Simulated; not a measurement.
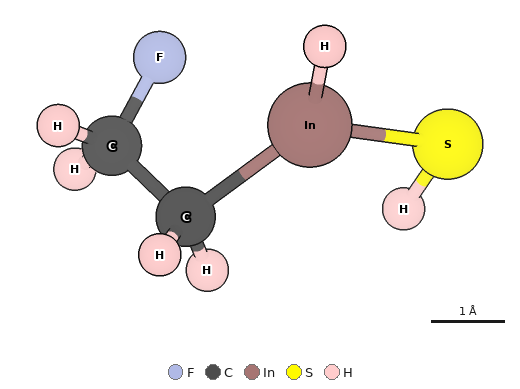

**Figure 1.** The starting structure (ball-and-stick view, seen at an oblique angle). Sticks mark near contacts. Bond lengths as drawn: C–C 1.50 Å, C–F 1.43 Å, C–H 1.09 Å, C–In 2.18 Å, H–In 1.71 Å, H–S 1.34 Å and In–S 2.40 Å.

# Molecular dynamics, with input and output: C$_{2}$H$_{6}$FInS (part 1 of 3)

C$_{2}$H$_{6}$FInS, SMILES FC[CH2][InH][SH], computed with RKS PBE/def2-SVP.

The geometry comes from this level: PBE0-D4/def2-TZVP.

### The input
```yaml
crystal:
  periodic: [false, false, false]
  atoms:
    - {symbol: F, position_ang: [-0.402066, 1.705250, 0.210986]}
    - {symbol: C, position_ang: [-0.072754, 0.843748, 1.298193]}
    - {symbol: C, position_ang: [0.259404, -0.519573, 0.767196]}
    - {symbol: In, position_ang: [0.639013, -0.151393, -1.344117]}
    - {symbol: S, position_ang: [-1.011787, -1.014632, -2.851241]}
    - {symbol: H, position_ang: [-0.945147, 0.870696, 1.953600]}
    - {symbol: H, position_ang: [0.774017, 1.316337, 1.798459]}
    - {symbol: H, position_ang: [-0.569359, -1.221638, 0.858678]}
    - {symbol: H, position_ang: [1.136946, -0.945156, 1.254507]}
    - {symbol: H, position_ang: [2.001252, 0.587619, -2.074021]}
    - {symbol: H, position_ang: [-1.809520, -1.471258, -1.872242]}
basis:
  gaussian: {orbitals: def2-SVP}
hamiltonian: {xc: {name: PBE}}
md: {timestep: 0.5 fs, n_steps: 50, ensemble: nvt_langevin, temperature: 1500, initial_velocities: maxwell_boltzmann, friction: 0.01, seed: 44}
```

Run as:
```bash
dft run in.yaml --threads 4 --pin off --events-out ev --progress --plain --max-ram 10444MiB
```

### Output
```
Functional definition: PBE
  name "PBE"
  cite "Perdew, Burke & Ernzerhof, Phys. Rev. Lett. 77, 3865 (1996) doi:10.1103/PhysRevLett.77.3865"
  parent pbe
  parameter kappa = 0.804
  parameter beta = 0.06672455060314922
  exchange = pbe_x(kappa = kappa, mu = beta*pi^2/3)
  correlation = pbe_c(beta = beta)
1333 factors; their error is unknown
mean field evaluation 1: about -20871.8846 eV, gradient 5.9e1 eV
mean field evaluation 2: about -20854.1265 eV, gradient 9.3e1 eV
mean field evaluation 4: about -20880.7704 eV, gradient 8.3e0 eV
mean field evaluation 8: about -20880.9032 eV, gradient 1.2e-1 eV
mean field evaluation 16: about -20880.8437 eV, gradient 3.9e-4 eV
mean field -20880.84372705 eV, -767.3568534248 hartree, gradient 2.9e-5 eV, S^2 0.000000; 0 other end points of the search recorded, 0 dependent functions left out
the calculation of the forces begins
reference -20880.84377505 eV, -767.3568551890 hartree; 32, 32 occupied and 84, 84 virtual orbitals, 1333 factors
md step     0: t =     0.00 fs  T =  1363.6 K  F+E_penalty+E_count = -20880.84372705 eV  E_kin = 1.938900 eV  (29 SCF iters)
these checks for a lower state are left out or cut short: starts, cluster_reference, orbital_swaps, neighbouring_geometries, increment
1333 factors; their error is unknown
mean field -20880.71709741 eV, -767.3521998715 hartree, gradient 1.7e-5 eV, S^2 0.000000; 0 other end points of the search recorded, 0 dependent functions left out
the calculation of the forces begins
reference -20880.71714552 eV, -767.3522016394 hartree; 32, 32 occupied and 84, 84 virtual orbitals, 1333 factors
md step     1: t =     0.50 fs  T =  1255.8 K  F+E_penalty+E_count = -20880.71709741 eV  E_kin = 1.785590 eV  (30 SCF iters)
[... from here on the SCF iterations and repeated set-up lines of each step are left out, up to the last step ...]
md step     2: t =     1.00 fs  T =  1094.8 K  F+E_penalty+E_count = -20880.49044268 eV  E_kin = 1.556607 eV  (30 SCF iters)
md step     3: t =     1.50 fs  T =   952.1 K  F+E_penalty+E_count = -20880.25361503 eV  E_kin = 1.353771 eV  (30 SCF iters)
md step     4: t =     2.00 fs  T =   864.7 K  F+E_penalty+E_count = -20880.10631659 eV  E_kin = 1.229527 eV  (30 SCF iters)
md step     5: t =     2.50 fs  T =   844.2 K  F+E_penalty+E_count = -20880.11783370 eV  E_kin = 1.200385 eV  (31 SCF iters)
md step     6: t =     3.00 fs  T =   946.9 K  F+E_penalty+E_count = -20880.25143277 eV  E_kin = 1.346324 eV  (30 SCF iters)
md step     7: t =     3.50 fs  T =  1009.8 K  F+E_penalty+E_count = -20880.39947460 eV  E_kin = 1.435805 eV  (30 SCF iters)
md step     8: t =     4.00 fs  T =  1074.1 K  F+E_penalty+E_count = -20880.48302195 eV  E_kin = 1.527154 eV  (31 SCF iters)
md step     9: t =     4.50 fs  T =  1082.9 K  F+E_penalty+E_count = -20880.48029072 eV  E_kin = 1.539721 eV  (31 SCF iters)
md step    10: t =     5.00 fs  T =  1016.5 K  F+E_penalty+E_count = -20880.41468192 eV  E_kin = 1.445318 eV  (31 SCF iters)
md step    11: t =     5.50 fs  T =   942.6 K  F+E_penalty+E_count = -20880.31638145 eV  E_kin = 1.340298 eV  (31 SCF iters)
md step    12: t =     6.00 fs  T =   907.8 K  F+E_penalty+E_count = -20880.21070276 eV  E_kin = 1.290797 eV  (31 SCF iters)
md step    13: t =     6.50 fs  T =   846.5 K  F+E_penalty+E_count = -20880.11118251 eV  E_kin = 1.203556 eV  (31 SCF iters)
md step    14: t =     7.00 fs  T =   793.1 K  F+E_penalty+E_count = -20880.03438109 eV  E_kin = 1.127711 eV  (31 SCF iters)
md step    15: t =     7.50 fs  T =   824.1 K  F+E_penalty+E_count = -20879.98111525 eV  E_kin = 1.171716 eV  (31 SCF iters)
md step    16: t =     8.00 fs  T =   840.8 K  F+E_penalty+E_count = -20879.95023772 eV  E_kin = 1.195429 eV  (31 SCF iters)
md step    17: t =     8.50 fs  T =   861.8 K  F+E_penalty+E_count = -20879.95088085 eV  E_kin = 1.225384 eV  (31 SCF iters)
md step    18: t =     9.00 fs  T =   887.7 K  F+E_penalty+E_count = -20879.97981328 eV  E_kin = 1.262214 eV  (29 SCF iters)
md step    19: t =     9.50 fs  T =   851.1 K  F+E_penalty+E_count = -20880.03000927 eV  E_kin = 1.210096 eV  (30 SCF iters)
md step    20: t =    10.00 fs  T =   899.3 K  F+E_penalty+E_count = -20880.08663153 eV  E_kin = 1.278675 eV  (30 SCF iters)
md step    21: t =    10.50 fs  T =   949.9 K  F+E_penalty+E_count = -20880.12086540 eV  E_kin = 1.350642 eV  (30 SCF iters)
md step    22: t =    11.00 fs  T =   962.4 K  F+E_penalty+E_count = -20880.10680766 eV  E_kin = 1.368349 eV  (30 SCF iters)
md step    23: t =    11.50 fs  T =   956.7 K  F+E_penalty+E_count = -20880.02076498 eV  E_kin = 1.360232 eV  (30 SCF iters)
md step    24: t =    12.00 fs  T =   844.4 K  F+E_penalty+E_count = -20879.85229654 eV  E_kin = 1.200634 eV  (31 SCF iters)
md step    25: t =    12.50 fs  T =   738.7 K  F+E_penalty+E_count = -20879.63725958 eV  E_kin = 1.050305 eV  (32 SCF iters)
md step    26: t =    13.00 fs  T =   617.3 K  F+E_penalty+E_count = -20879.45644978 eV  E_kin = 0.877686 eV  (32 SCF iters)
md step    27: t =    13.50 fs  T =   552.1 K  F+E_penalty+E_count = -20879.38469046 eV  E_kin = 0.785040 eV  (32 SCF iters)
md step    28: t =    14.00 fs  T =   576.7 K  F+E_penalty+E_count = -20879.44002830 eV  E_kin = 0.819993 eV  (32 SCF iters)
md step    29: t =    14.50 fs  T =   648.8 K  F+E_penalty+E_count = -20879.57977936 eV  E_kin = 0.922545 eV  (32 SCF iters)
md step    30: t =    15.00 fs  T =   767.9 K  F+E_penalty+E_count = -20879.72128140 eV  E_kin = 1.091788 eV  (31 SCF iters)
md step    31: t =    15.50 fs  T =   736.6 K  F+E_penalty+E_count = -20879.80412203 eV  E_kin = 1.047410 eV  (31 SCF iters)
md step    32: t =    16.00 fs  T =   748.6 K  F+E_penalty+E_count = -20879.81788560 eV  E_kin = 1.064439 eV  (31 SCF iters)
md step    33: t =    16.50 fs  T =   706.6 K  F+E_penalty+E_count = -20879.78218925 eV  E_kin = 1.004659 eV  (31 SCF iters)
md step    34: t =    17.00 fs  T =   698.4 K  F+E_penalty+E_count = -20879.72121820 eV  E_kin = 0.993078 eV  (32 SCF iters)
md step    35: t =    17.50 fs  T =   652.7 K  F+E_penalty+E_count = -20879.65286293 eV  E_kin = 0.928033 eV  (32 SCF iters)
md step    36: t =    18.00 fs  T =   627.0 K  F+E_penalty+E_count = -20879.58790167 eV  E_kin = 0.891491 eV  (32 SCF iters)
md step    37: t =    18.50 fs  T =   640.4 K  F+E_penalty+E_count = -20879.53720777 eV  E_kin = 0.910544 eV  (29 SCF iters)
md step    38: t =    19.00 fs  T =   588.9 K  F+E_penalty+E_count = -20879.51126128 eV  E_kin = 0.837360 eV  (32 SCF iters)
md step    39: t =    19.50 fs  T =   637.2 K  F+E_penalty+E_count = -20879.51051754 eV  E_kin = 0.905991 eV  (32 SCF iters)
md step    40: t =    20.00 fs  T =   649.8 K  F+E_penalty+E_count = -20879.53493205 eV  E_kin = 0.923946 eV  (32 SCF iters)
md step    41: t =    20.50 fs  T =   717.8 K  F+E_penalty+E_count = -20879.58979944 eV  E_kin = 1.020587 eV  (32 SCF iters)
md step    42: t =    21.00 fs  T =   771.8 K  F+E_penalty+E_count = -20879.66840871 eV  E_kin = 1.097337 eV  (32 SCF iters)
md step    43: t =    21.50 fs  T =   867.3 K  F+E_penalty+E_count = -20879.76547456 eV  E_kin = 1.233211 eV  (31 SCF iters)
md step    44: t =    22.00 fs  T =   950.3 K  F+E_penalty+E_count = -20879.87276997 eV  E_kin = 1.351217 eV  (31 SCF iters)
md step    45: t =    22.50 fs  T =  1058.3 K  F+E_penalty+E_count = -20879.96984600 eV  E_kin = 1.504757 eV  (31 SCF iters)
md step    46: t =    23.00 fs  T =  1064.1 K  F+E_penalty+E_count = -20880.02515669 eV  E_kin = 1.513050 eV  (30 SCF iters)
md step    47: t =    23.50 fs  T =  1003.9 K  F+E_penalty+E_count = -20880.01601493 eV  E_kin = 1.427339 eV  (30 SCF iters)
md step    48: t =    24.00 fs  T =   979.1 K  F+E_penalty+E_count = -20879.94159785 eV  E_kin = 1.392178 eV  (30 SCF iters)
md step    49: t =    24.50 fs  T =   922.5 K  F+E_penalty+E_count = -20879.83705235 eV  E_kin = 1.311648 eV  (31 SCF iters)
these checks for a lower state are left out or cut short: starts, cluster_reference, orbital_swaps, neighbouring_geometries, increment
1333 factors; their error is unknown
mean field -20879.74821783 eV, -767.3165942037 hartree, gradient 2.3e-5 eV, S^2 0.000000; 0 other end points of the search recorded, 0 dependent functions left out
the calculation of the forces begins
reference -20879.74826793 eV, -767.3165960447 hartree; 32, 32 occupied and 84, 84 virtual orbitals, 1333 factors
1333 factors; their error is unknown
mean field evaluation 416: about -20879.0361 eV, gradient 1.8e1 eV
mean field -20879.74821783 eV, -767.3165942037 hartree, gradient 2.4e-5 eV, S^2 0.000000; 1 other end points of the search recorded, 0 dependent functions left out
the calculation of the forces begins
reference -20879.74826793 eV, -767.3165960447 hartree; 32, 32 occupied and 84, 84 virtual orbitals, 1333 factors
md step    50: t =    25.00 fs  T =   881.9 K  F+E_penalty+E_count = -20879.74821783 eV  E_kin = 1.253883 eV  (29 SCF iters)
```

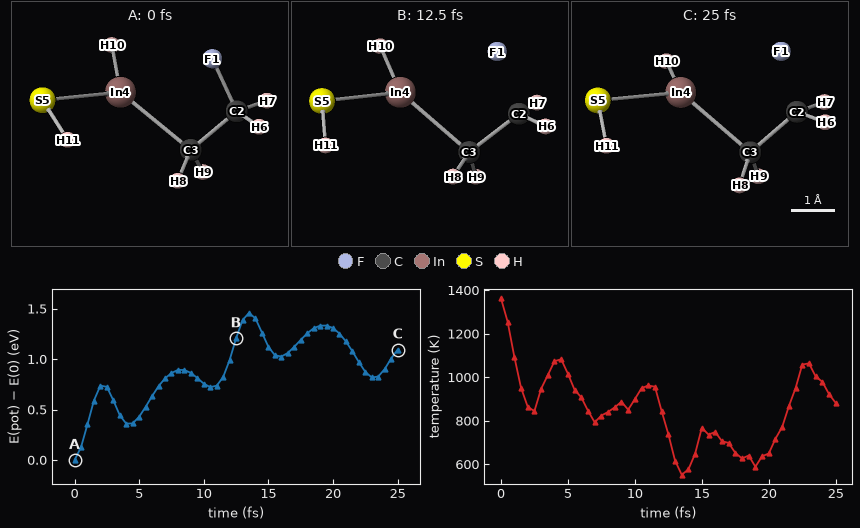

**Figure 2.** Frames of the molecular dynamics (ball-and-stick, seen at a tilt) above the curves, on which the letters mark them. The trajectory kept here has 51 frames over 25 fs. The temperature starts at 1364 K, ranges from 552 to 1364 K and averages 762 K over the second half. The potential energy ends 1.096 eV above its first value. After an unweighted best fit of the last frame on the first, the root-mean-square displacement is 0.23 Å, and H11 has moved furthest (0.49 Å).

```
Total energy: -20879.74826793 eV, -767.3165960447 hartree
Atom 0 at    -0.312738     2.004647     0.228600 Å, force     1.180156    -2.195951     0.327485 eV/Å
Atom 1 at     0.195824     0.877245     1.245155 Å, force    -5.775272    -0.586960    -1.878337 eV/Å
Atom 2 at     0.252006    -0.526067     0.763204 Å, force     1.604223     0.470248     0.069914 eV/Å
Atom 3 at     0.520451    -0.167669    -1.378720 Å, force     0.233416    -0.250725     0.585554 eV/Å
Atom 4 at    -0.986272    -1.116729    -2.919398 Å, force    -0.187214     0.044585    -1.445719 eV/Å
Atom 5 at    -0.562305     1.110674     1.979953 Å, force    -1.035524    -0.341688     0.670039 eV/Å
Atom 6 at     0.978617     1.300840     1.665283 Å, force     5.211715     2.101249     1.583290 eV/Å
Atom 7 at    -0.548369    -1.224905     0.968135 Å, force    -1.122711     0.056355     0.131654 eV/Å
Atom 8 at     1.160007    -1.053440     1.174735 Å, force    -0.111154     0.477330    -0.492100 eV/Å
Atom 9 at     2.027041     0.089489    -2.101076 Å, force     0.462156     0.455034    -0.265087 eV/Å
Atom 10 at    -1.828082    -1.827724    -2.171405 Å, force    -0.459792    -0.229476     0.713308 eV/Å
Dipole moment:     0.131483    -0.237651     0.653430 e Å
```

### Trajectory as extended XYZ (Å, eV, eV/Å), 51 frames, from step=0 to step=50
```
11
Properties=species:S:1:pos:R:3:forces:R:3 step=0 time_fs=0.0 energy=-20880.84373 temperature=1363.6
F    -0.4021    1.7052    0.2110   -0.1058   0.2682  -0.3772
C    -0.0728    0.8437    1.2982   -0.0033  -0.0906  -0.3964
C     0.2594   -0.5196    0.7672   -0.0035   0.2084   0.1138
In    0.6390   -0.1514   -1.3441    0.1830   0.1463   0.0563
S    -1.0118   -1.0146   -2.8512   -0.0299   0.0051  -0.7078
H    -0.9451    0.8707    1.9536   -0.4680  -0.0152   0.4441
H     0.7740    1.3163    1.7985    0.4804   0.2214   0.3642
H    -0.5694   -1.2216    0.8587   -0.4279  -0.4039   0.0239
H     1.1369   -0.9452    1.2545    0.4719  -0.2753   0.2252
H     2.0013    0.5876   -2.0740    0.2060   0.1125  -0.1269
H    -1.8095   -1.4713   -1.8722   -0.3028  -0.1771   0.3808
11
Properties=species:S:1:pos:R:3:forces:R:3 step=1 time_fs=0.5 energy=-20880.71710 temperature=1255.8
F    -0.3985    1.7133    0.2124   -0.0577   0.1274  -0.2437
C    -0.0630    0.8409    1.3037   -1.6592  -0.8637  -1.5228
C     0.2604   -0.5206    0.7674   -0.1061   0.4690  -0.0863
In    0.6370   -0.1515   -1.3448   -0.0821   0.0277   0.2618
S    -1.0094   -1.0158   -2.8492    0.1757   0.1289  -1.0371
H    -0.9287    0.8761    1.9623   -0.6001  -0.0483   0.4654
H     0.7416    1.2943    1.7764    2.2176   1.1396   1.3142
H    -0.5697   -1.2152    0.8361   -0.5530  -0.5249   0.1019
H     1.1347   -0.9446    1.2429    0.6884  -0.4261   0.3642
H     1.9759    0.5622   -2.0719    0.5191   0.2871  -0.2989
H    -1.8060   -1.4835   -1.8946   -0.5427  -0.3168   0.6813
11
Properties=species:S:1:pos:R:3:forces:R:3 step=2 time_fs=1.0 energy=-20880.49044 temperature=1094.8
F    -0.3955    1.7217    0.2138   -0.0007  -0.0123  -0.1180
C    -0.0531    0.8374    1.3087   -3.4773  -1.7050  -2.7023
C     0.2612   -0.5212    0.7672   -0.1560   0.6870  -0.2364
In    0.6348   -0.1517   -1.3452   -0.3449  -0.0827   0.4624
S    -1.0067   -1.0168   -2.8476    0.3188   0.2224  -1.2839
H    -0.9128    0.8833    1.9699   -0.7134  -0.0860   0.4924
H     0.7173    1.2761    1.7578    4.0828   2.1463   2.3215
H    -0.5699   -1.2085    0.8154   -0.6669  -0.6409   0.1717
H     1.1354   -0.9428    1.2312    0.8495  -0.5562   0.4681
H     1.9525    0.5379   -2.0724    0.8298   0.4546  -0.4726
H    -1.8046   -1.4981   -1.9149   -0.7216  -0.4272   0.8971
11
Properties=species:S:1:pos:R:3:forces:R:3 step=3 time_fs=1.5 energy=-20880.25362 temperature=952.1
F    -0.3930    1.7301    0.2152    0.0578  -0.1537   0.0055
C    -0.0439    0.8333    1.3132   -4.9763  -2.3737  -3.6758
C     0.2621   -0.5215    0.7663   -0.2174   0.7374  -0.3063
In    0.6328   -0.1519   -1.3456   -0.6161  -0.1945   0.6673
S    -1.0035   -1.0177   -2.8462    0.3688   0.2648  -1.4185
H    -0.8977    0.8905    1.9768   -0.8192  -0.1188   0.5270
H     0.7037    1.2631    1.7450    5.6174   2.9845   3.1234
H    -0.5723   -1.2051    0.7951   -0.6649  -0.6527   0.2288
H     1.1376   -0.9432    1.2216    0.9055  -0.6298   0.5091
H     1.9311    0.5130   -2.0733    1.1524   0.6225  -0.6584
H    -1.8066   -1.5153   -1.9333   -0.8080  -0.4861   0.9979
11
Properties=species:S:1:pos:R:3:forces:R:3 step=4 time_fs=2.0 energy=-20880.10632 temperature=864.7
F    -0.3905    1.7385    0.2165    0.1044  -0.2992   0.1238
C    -0.0358    0.8283    1.3172   -5.6477  -2.5908  -4.1428
C     0.2630   -0.5221    0.7654   -0.2961   0.6426  -0.3409
In    0.6308   -0.1519   -1.3458   -0.8925  -0.3077   0.8805
S    -1.0002   -1.0186   -2.8448    0.3651   0.2744  -1.4882
H    -0.8835    0.8945    1.9838   -0.9084  -0.1302   0.5607
H     0.7039    1.2568    1.7381    6.3172   3.3587   3.4432
H    -0.5768   -1.2052    0.7750   -0.5567  -0.5707   0.2822
H     1.1411   -0.9466    1.2138    0.8732  -0.6524   0.5016
H     1.9115    0.4879   -2.0748    1.4819   0.7865  -0.8532
H    -1.8113   -1.5320   -1.9504   -0.8404  -0.5112   1.0331
11
Properties=species:S:1:pos:R:3:forces:R:3 step=5 time_fs=2.5 energy=-20880.11783 temperature=844.2
F    -0.3878    1.7465    0.2176    0.1405  -0.4386   0.2279
C    -0.0289    0.8229    1.3201   -5.1449  -2.1305  -3.9146
C     0.2639   -0.5229    0.7646   -0.3627   0.4588  -0.3662
In    0.6288   -0.1519   -1.3461   -1.1229  -0.3946   1.0743
S    -0.9966   -1.0196   -2.8433    0.3319   0.2653  -1.5313
H    -0.8714    0.8959    1.9895   -0.9657  -0.1210   0.5927
H     0.7205    1.2575    1.7380    5.8186   3.0501   3.1059
H    -0.5816   -1.2078    0.7567   -0.3970  -0.4466   0.3354
H     1.1467   -0.9500    1.2065    0.7827  -0.6432   0.4641
H     1.8963    0.4636   -2.0783    1.7658   0.9189  -1.0255
H    -1.8165   -1.5480   -1.9663   -0.8463  -0.5185   1.0374
11
Properties=species:S:1:pos:R:3:forces:R:3 step=6 time_fs=3.0 energy=-20880.25143 temperature=946.9
F    -0.3846    1.7546    0.2184    0.1684  -0.5737   0.3217
C    -0.0235    0.8171    1.3216   -3.6512  -1.0953  -3.1422
C     0.2649   -0.5236    0.7639   -0.5080   0.2160  -0.4133
In    0.6267   -0.1521   -1.3463   -1.2648  -0.4363   1.2231
S    -0.9928   -1.0205   -2.8414    0.2333   0.2149  -1.5195
H    -0.8607    0.8962    1.9946   -1.0064  -0.0997   0.6213
H     0.7520    1.2647    1.7455    4.3242   2.1757   2.2583
H    -0.5885   -1.2115    0.7409   -0.1685  -0.2767   0.3859
H     1.1525   -0.9520    1.1995    0.7026  -0.6407   0.4337
H     1.8864    0.4427   -2.0834    1.9606   1.0019  -1.1482
H    -1.8230   -1.5656   -1.9802   -0.7902  -0.4861   0.9791
11
Properties=species:S:1:pos:R:3:forces:R:3 step=7 time_fs=3.5 energy=-20880.39947 temperature=1009.8
F    -0.3810    1.7629    0.2195    0.1864  -0.7099   0.4113
C    -0.0194    0.8116    1.3221   -1.8311   0.1179  -2.1698
C     0.2660   -0.5244    0.7635   -0.6483  -0.0583  -0.4655
In    0.6247   -0.1524   -1.3465   -1.3003  -0.4308   1.3137
S    -0.9891   -1.0214   -2.8395    0.0592   0.1119  -1.4381
H    -0.8514    0.8952    2.0009   -0.9964  -0.0680   0.6159
H     0.7945    1.2765    1.7575    2.4678   1.1134   1.2642
H    -0.5955   -1.2168    0.7271    0.0749  -0.0891   0.4347
H     1.1583   -0.9551    1.1936    0.6007  -0.6173   0.3933
H     1.8806    0.4268   -2.0915    2.0448   1.0312  -1.2078
H    -1.8322   -1.5834   -1.9916   -0.6578  -0.4010   0.8481
```

Timing: the run behind this (11 atoms in its input) took 65 s of wall time on 4 threads of Arm Neoverse V1. The host was shared with other jobs. The program was a development build.
